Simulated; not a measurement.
Geometry relaxation of Cl

System: Cl (4 atoms in the cell).
Method: DFT PBEsol, scalar-relativistic, plane waves, PAW, no spin polarisation.

The structure derives from an entry of the Crystallography Open Database. Figures and captions count atoms from 1; the log counts them from 0 in places.

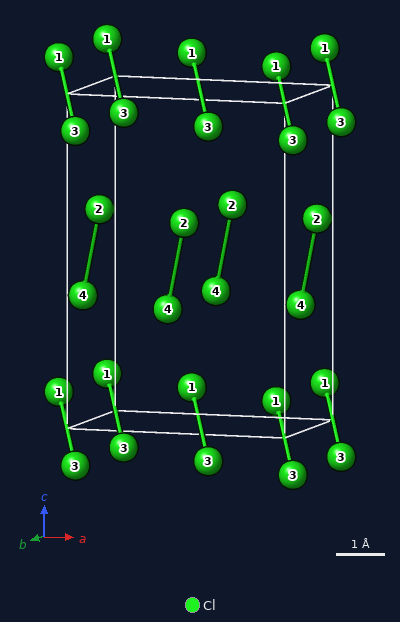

Fig. 1: The input geometry (ball-and-stick view of the cell 2 times as large as that of the calculation, set on its symmetry axes, seen at an oblique angle; atoms are numbered from 1 in the order of the input). An atom can appear more than once, as a periodic image. Near neighbours in the periodic cell (some may lie outside the picture): Cl has 1 Cl at 2.02 Å.

Input:
```yaml
crystal:
  lattice:
    - [2.4270496177, -1.5933916602, 0.0]
    - [2.4270496177, 1.5933916602, 0.0]
    - [0.0, 0.0, 7.1312591046]
  atoms:
    - { symbol: Cl, position: [0.8295937193, 0.1704062807, 0.1195580792] }
    - { symbol: Cl, position: [0.6704062807, 0.3295937193, 0.6195580792] }
    - { symbol: Cl, position: [0.1704062807, 0.8295937193, 0.8804419208] }
    - { symbol: Cl, position: [0.3295937193, 0.6704062807, 0.3804419208] }
basis:
  ecutwfc: 420
kpoints:
  mp_grid: { grid: [8, 8, 4] }
hamiltonian:
  xc: pbesol
scf:
  occupations: { method: gaussian, width: 0.1 }
output:
  forces: true
  stress: true
  eigenvalues: true
relax:
  adjacent_minimum: "off"
  f_tol: 0.05
  max_steps: 60
  cell: { stress_tol: 0.42, p_target: 42.0 }
```

Launch command:
```bash
dft run input.yaml --threads 4 --pin off --max-ram 10240MiB --backend cpu --events-out ev --progress --plain --runs-dir out
```

What the program printed:
```
Engine: dft, aarch64-unknown-linux-gnu
Pseudopotentials: kind: paw
Pseudopotential: Cl, paw, valence charge 7, recommended cutoff 420 eV (normal), Cl.paw
Functional definition: PBEsol
  exchange = pbesol_x
  correlation = pbesol_c
Crystal: 4 atoms, lattice volume = 55.157 Å³
Basis set: ecut = 420 eV, 1063 PW (Γ), exchange–correlation on 40×40×96 points (8 copies of the dense FFT grid, shifted against one another)
Bands: 18, of which v1, the nominal top of the filled ones, is band 14 counted from 1 (13 counted from 0)
Symmetry: 8 space group operations
Space group: Cmce (ITA 64), of the structure as read, at distance tolerance 3.8e-5 Å
k-points: 63 of 256
Non-local potential: Cl, projectors of the file, l = 0: 2, l = 1: 2, l = 2: 2
PAW form: soft (Blöchl's): semilocal exchange-correlation on the pseudo side does not see the compensation charge
PAW frozen core: Cl, regenerated for the run's functional, and the local potential with it (the file was generated under x = pbe(κ = 0.804, μ = 0.2195149727645171), c = pbe(β = 0.06672455060314922))
PAW one-centre angular grid: Cl, 110 points (default); XC on 64 Gauss nodes
Initial density: superposition of atomic densities (neutral atoms: chi_scale 0, normalization atom), corrected by the library's trained network
Initial wavefunctions: pseudopotential atomic-orbital guess
Functional: x = pbesol(κ = 0.804, μ = 0.12345679012345678), c = pbesol(β = 0.046)
SCF iter   1: F=—  HF=-4240.186929 eV  |F-HF|=—  |Δ(HF+E_count)|=         —  Δρ=8.78e-3  dr2=3.89e-2  ethr=1.77e-3  ⟨swp⟩=5.5  Hψ=5951  notcnv=0
preconditioner: auto → none  [insulator: Δε(μ)=1.215 eV  Ē_g=12.578 eV  σ=0.100 eV  W_gap=1.00  n_scr=8 (ndim 8)  ℏωp=26.5 eV  f_vac=0.000  D(μ)=0.00/eV (n_scr^D=0)  ε∞_Penn≈5.4]
SCF iter   2: F=—  HF=-4240.174775 eV  |F-HF|=—  |Δ(HF+E_count)|=   1.22e-2  Δρ=3.21e-3  dr2=3.80e-3  ethr=1.39e-4  ⟨swp⟩=2.3  Hψ=2538  notcnv=0
SCF iter   3: F=—  HF=-4240.174632 eV  |F-HF|=—  |Δ(HF+E_count)|=   1.42e-4  Δρ=7.80e-4  dr2=1.91e-4  ethr=1.36e-5  ⟨swp⟩=2.9  Hψ=2114  notcnv=0
SCF iter   4: F=—  HF=-4240.174670 eV  |F-HF|=—  |Δ(HF+E_count)|=   3.75e-5  Δρ=2.80e-4  dr2=3.78e-5  ethr=6.83e-7  ⟨swp⟩=2.0  Hψ=1764  notcnv=0
SCF iter   5: F=—  HF=-4240.174674 eV  |F-HF|=—  |Δ(HF+E_count)|=   4.25e-6  Δρ=2.62e-5  dr2=1.24e-7  ethr=1.35e-7  ⟨swp⟩=2.0  Hψ=1758  notcnv=0
SCF iter   6: F=-4240.174674 eV  HF=-4240.174674 eV  |F-HF|=6.84e-9  |Δ(HF+E_count)|=   9.56e-8  Δρ=7.77e-6  dr2=8.48e-9  ethr=3.57e-10  ⟨swp⟩=5.0  Hψ=5062  notcnv=0
SCF 1 converged in 6 iterations: F = -4240.174674 eV  dr2 = 8.48e-9
  greatest PAW one-centre occupation: 0.925 electrons in one spin orbital (limit 2), on the Cl atom at site 3 (counted from 0), in its partial waves of l = 0
relax step   1: F+E_penalty+E_count = -4240.17467420 eV  Δ(F+E_penalty+E_count) = +0.000e0 eV  max|allowed force component| = 3.886e-2 eV/Å  Δτ_max = 0.0000 Å  P = +42.071 GPa  Ω = 55.157 Å³  (6 SCF iters, dr2 threshold 1.00e-7 eV, accepted)
Initial density: handed on by an earlier stage of this run
Initial wavefunctions: pseudopotential atomic-orbital guess (no wavefunctions were taken with the density)
iter 1 solved again at ethr=1.94e-7 eV; its pass at ethr=3.10e-3 eV (dr2=5.44e-5 eV) is discarded
SCF iter   1: F=—  HF=-4240.174669 eV  |F-HF|=—  |Δ(HF+E_count)|=         —  Δρ=7.94e-6  dr2=9.19e-9  ethr=1.94e-7  ⟨swp⟩=3.0  Hψ=9259  notcnv=0
eigensolver tolerance schedule: the retry pair's looser diagonalisation over-reported the residual by 5915.83 of it (diagonalisation noise at 0.59 of the residual, at the tolerance the schedule requests for it); recorded, not acted on — ethr = c·dr2/N_el stays at c = 1.0e-1
preconditioner: auto → none  [insulator: Δε(μ)=1.223 eV  Ē_g=12.591 eV  σ=0.100 eV  W_gap=1.00  n_scr=8 (ndim 8)  ℏωp=26.5 eV  f_vac=0.000  D(μ)=0.00/eV (n_scr^D=0)  ε∞_Penn≈5.4]
SCF iter   2: F=—  HF=-4240.174674 eV  |F-HF|=—  |Δ(HF+E_count)|=   5.09e-6  Δρ=3.83e-6  dr2=1.87e-9  ethr=3.28e-11  ⟨swp⟩=2.4  Hψ=2082  notcnv=0
iter 3 did not close the SCF: its close was put off for the readings that it lacked (scf_convergence_deferred on its scf_iter line)
SCF iter   3: F=-4240.174674 eV  HF=-4240.174674 eV  |F-HF|=8.19e-11  |Δ(HF+E_count)|=   2.31e-9  Δρ=7.82e-7  dr2=2.61e-10  ethr=6.70e-12  ⟨swp⟩=2.2  Hψ=1807  notcnv=0
iter 4 did not close the SCF: its close was put off for the readings that it lacked (scf_convergence_deferred on its scf_iter line)
SCF iter   4: F=-4240.174674 eV  HF=-4240.174674 eV  |F-HF|=1.82e-12  |Δ(HF+E_count)|=  2.00e-11  Δρ=1.62e-7  dr2=1.00e-11  ethr=1.00e-12  ⟨swp⟩=2.0  Hψ=1760  notcnv=0
iter 5 did not close the SCF: its close was put off for the readings that it lacked (scf_convergence_deferred on its scf_iter line)
SCF iter   5: F=-4240.174674 eV  HF=-4240.174674 eV  |F-HF|=9.09e-13  |Δ(HF+E_count)|=  1.82e-12  Δρ=6.08e-8  dr2=1.05e-12  ethr=1.00e-12  ⟨swp⟩=1.0  Hψ=1134  notcnv=0
iter 6 did not close the SCF: its close was put off for the readings that it lacked (scf_convergence_deferred on its scf_iter line)
SCF iter   6: F=-4240.174674 eV  HF=-4240.174674 eV  |F-HF|=0.00e0  |Δ(HF+E_count)|=    0.00e0  Δρ=1.08e-8  dr2=5.04e-14  ethr=1.00e-12  ⟨swp⟩=1.0  Hψ=1134  notcnv=0
SCF iter   7: F=-4240.174674 eV  HF=-4240.174674 eV  |F-HF|=1.82e-12  |Δ(HF+E_count)|=  1.82e-12  Δρ=3.98e-9  dr2=6.42e-15  ethr=1.00e-12  ⟨swp⟩=1.0  Hψ=2520  notcnv=0
SCF 2 converged in 7 iterations: F = -4240.174674 eV  dr2 = 6.42e-15
relax step   2: F+E_penalty+E_count = -4240.17467420 eV  Δ(F+E_penalty+E_count) = -1.002e-9 eV  max|allowed force component| = 3.885e-2 eV/Å  Δτ_max = 0.0000 Å  P = +42.071 GPa  Ω = 55.157 Å³  stress off target by 1.98e-1 GPa  SCF on the basis re-selected at this cell (its energy is not comparable with the rows above)  (7 SCF iters)
```

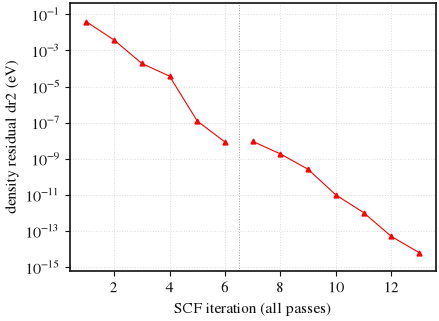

Fig. 2: Convergence of the self-consistent field: density residual dr2 against the SCF iteration. The dotted lines part the SCF passes of the relaxation: geometry steps, rejected trials and re-solves on a re-selected basis. The passes take 6 and 7 iterations.

```
basis re-selected at this cell: Δ(F+E_penalty+E_count) = -1.002e-9 eV, ΔP = +0.000 GPa vs the last step (what re-selecting the basis moved, of the pressure what is left beyond the Pulay correction that the steps carried, after the strain that the cell walked since its last selection, with what the two solves' SCF thresholds leave and, on support functions, any second-order correction that the steps lacked; it is no measure of the basis error at this ecutwfc). This SCF's stress stands 1.98e-1 GPa from its target on what of the cell is left free (relax.cell.stress_tol is 4.20e-1 GPa) and its largest allowed force component is 3.89e-2 eV/Å (relax.f_tol is 5.00e-2 eV/Å): within both
SCF converged after 7 iterations
Free energy (F): -4240.174674 eV
Harris-Foulkes:  -4240.174674 eV  (|F-HF|=1.82e-12)
Internal energy: -4240.174674 eV  (E = F + TS)
E sigma→0 (E₀):  -4240.174674 eV
Fermi energy:    10.942623 eV
--- Per-component energies (eV) ---
  E_band       = 76.436208
  E_kinetic    = 662.497523
  E_local      = -487.043465  (includes V_loc(G=0)·N_el)
  E_nonlocal   = 118.649021
  E_hartree    = 132.569696
  E_xc         = -431.513510
  E_vxc        = -495.710619  (∫ρ·V_xc dr)
  E_paw        = -2565.403339  (= ΣΔE_a)
  E_vpaw       = 12.903970  (= ΣTr[D̂ρ^β])
  E_aug_tail   = 0.000387  (compensation charges beyond the density's cutoff)
  E_ewald      = -1670.244715
  E_core_change = 0.313728  (= ΣΔE_core)
  E_smearing   = -0.000000  (= −TS)
  E_closure    = -0.000000  (closes the sum)
  Σ components = -4240.174674   (vs F -4240.174674, Δ=0.00e0)
--- Forces (eV/Å), atoms counted from 1 ---
  atom   1  Cl    -0.00000000     0.03885302     0.01226460
  atom   2  Cl     0.00000000    -0.03885302     0.01226460
  atom   3  Cl     0.00000000    -0.03885302    -0.01226460
  atom   4  Cl    -0.00000000     0.03885302    -0.01226460
  max |Σ_I F_I| component: 2.78e-17 eV/Å
--- Stress (GPa, compression-positive) ---
       42.198026       0.000000       0.000000
        0.000000      42.072959       0.000000
        0.000000       0.000000      41.941872
  P = ⅓ Tr σ = 42.0710 GPa (420.710 kbar)
--- Band table (eV; the first three rows and the last of 63) ---
  k-point 0: bands = ["-10.0290", "-8.3441", "-6.7001", "-2.2688", "1.4238", "5.8359", "7.6509", "8.1550", "8.3161", "8.6609", "9.0535", "9.2321", "10.3031", "10.3294", "12.4784", "13.7847", "15.8172", "17.6683"]
  k-point 1: bands = ["-9.8850", "-8.8221", "-5.9682", "-3.1138", "2.3486", "5.3750", "7.4890", "7.5408", "8.8037", "8.9798", "9.0782", "9.2043", "10.3083", "10.3271", "12.4242", "13.4582", "16.2520", "18.1338"]
  k-point 2: bands = ["-9.4634", "-9.4634", "-4.5955", "-4.5955", "4.0006", "4.0006", "7.3708", "7.3708", "9.0676", "9.0676", "9.1398", "9.1398", "10.3191", "10.3191", "12.7839", "12.7839", "17.4168", "17.4168"]
  k-point 62: bands = ["-7.4121", "-7.4121", "-3.0687", "-3.0687", "2.1538", "2.1538", "3.8007", "3.8007", "6.4959", "6.4959", "6.6794", "6.6794", "7.6998", "7.6998", "11.6383", "11.6383", "16.7995", "16.7995"]
--- Relaxed structure (1 steps of the walk, 1 accepted, 1 SCFs on fresh bases) ---
  F+E_penalty+E_count = -4240.17467420 eV   max|allowed force component| = 3.885e-2 eV/Å   (the final SCF, on the basis selected at the relaxed cell)
  cell:  # Å, volume = 55.1566 Å³
    - [2.4270496177, -1.5933916602, 0.0]
    - [2.4270496177, 1.5933916602, 0.0]
    - [0.0, 0.0, 7.1312591046]
  atoms:
    - { symbol: Cl, position: [0.8295937193, 0.1704062806999999, 0.1195580792] }
    - { symbol: Cl, position: [0.6704062807, 0.32959371930000003, 0.6195580792] }
    - { symbol: Cl, position: [0.1704062806999999, 0.8295937193, 0.8804419208000002] }
    - { symbol: Cl, position: [0.32959371930000003, 0.6704062807, 0.38044192080000006] }
```

Trajectory as extended XYZ (Å, eV, eV/Å), 2 frames, from step=1 to step=2:
```
4
Lattice="2.4270 -1.5934 0.0000 2.4270 1.5934 0.0000 0.0000 0.0000 7.1313" Properties=species:S:1:pos:R:3:forces:R:3 step=1 energy=-4240.17467 pressure_GPa=42.07
Cl    2.4270   -1.0503    0.8526    0.0000   0.0389   0.0123
Cl    2.4270   -0.5430    4.4182    0.0000  -0.0389   0.0123
Cl    2.4270    1.0503    6.2787    0.0000  -0.0389  -0.0123
Cl    2.4270    0.5430    2.7130    0.0000   0.0389  -0.0123
4
Lattice="2.4270 -1.5934 0.0000 2.4270 1.5934 0.0000 0.0000 0.0000 7.1313" Properties=species:S:1:pos:R:3:forces:R:3 step=2 energy=-4240.17467 pressure_GPa=42.07
Cl    2.4270   -1.0503    0.8526    0.0000   0.0389   0.0123
Cl    2.4270   -0.5430    4.4182    0.0000  -0.0389   0.0123
Cl    2.4270    1.0503    6.2787    0.0000  -0.0389  -0.0123
Cl    2.4270    0.5430    2.7130    0.0000   0.0389  -0.0123
```

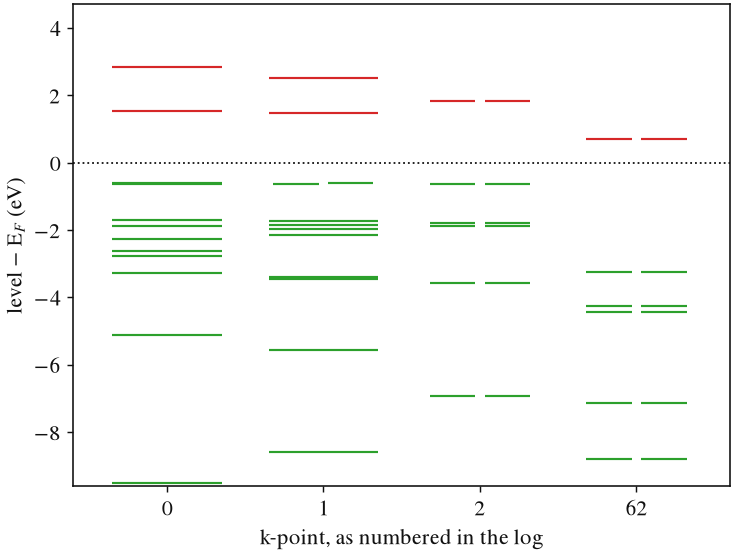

Fig. 3: Kohn–Sham levels near the Fermi level (dotted) at the few k-points that the log prints; levels within 0.02 eV of each other stand side by side. Among these points the highest filled and lowest empty levels are 1.31 eV apart; the gap on the full mesh, 1.22 eV, has an edge at a point that isn't printed.

Summary:

- outcome: converged
- space group (tolerance 0.01 Å): Cmce (64)
- electrons treated: 28
- free energy: −4240.1747 eV
- Fermi energy: 10.943 eV
- gap on the k-point mesh: 1.22 eV
- pressure: 42.07 GPa
- final volume: 55.16 Å³
- largest force (length of the vector) at the end: 0.041 eV/Å
- final cell: a = 2.903 Å, b = 2.903 Å, c = 7.131 Å, α = 90.00°, β = 90.00°, γ = 66.57°
- hardware: 4 threads of Arm Neoverse N1, 98 GiB of memory available, shared host
- wall time: 3.6 s (CPU time 13 s)
- peak memory: 0.36 GiB

Notes:

The cell was relaxed to the target pressure of the input; what is minimised is then the enthalpy E + pV.
